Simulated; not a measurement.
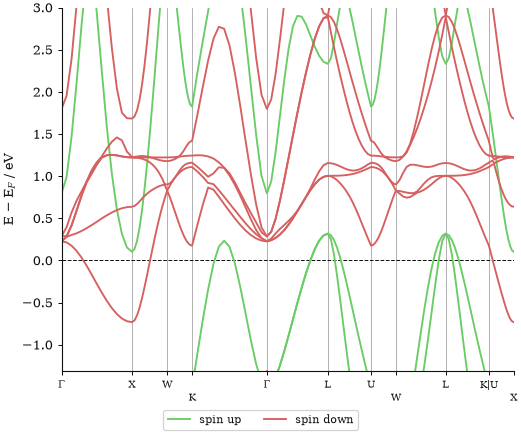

Band structure. Energies are counted from the Fermi level.

### What lattice type does the k path imply?

A face-centred cubic lattice: the path Γ–X–W–K–Γ–L–U–W–L–K|U–X runs through the special points of its Brillouin zone.

Calculation on rocksalt MnSe, space group Fm-3m (No. 225), 2 atoms in the primitive cell; cubic a = 5.469 Å.

PBEsol, built-in PAW, collinear spin, ferromagnetic start, no spin-orbit coupling, 8×8×8 k mesh, 420 eV cutoff, Fermi-Dirac smearing of 0.05 eV.

### Is there a gap at the Fermi level?

A metal: 2 spin-up and 1 spin-down bands cross the Fermi level along this path.

### Which levels at X lie nearest to the Fermi level?

At X the nearest levels lie 0.73 eV below and 0.10 eV above the Fermi level.

The run ends ferromagnetic, with 4.69 μB a cell. Spin-orbit coupling is left out, which matters for Se. The magnetic state is the one that this start led to; another may lie lower. Semilocal functionals can close the gap of such a compound with an open d shell, so a metal here doesn't prove that the real material is one. The PAW data sets were made with another functional. The cell is at −6 GPa in this functional. The cell is a database's computed one.

Timing: a run of the PBEsol band structure behind this (2 atoms in its input) needed 13 s (wall time) on one thread of Intel Xeon at 2.3 GHz, with a peak memory of 0.44 GiB. Launch command: `dft run input.yaml --threads 1 --pin off --max-ram 3584MiB --backend cpu --events-out ev --progress --plain --runs-dir out`. The host was shared, and the program was a development build.
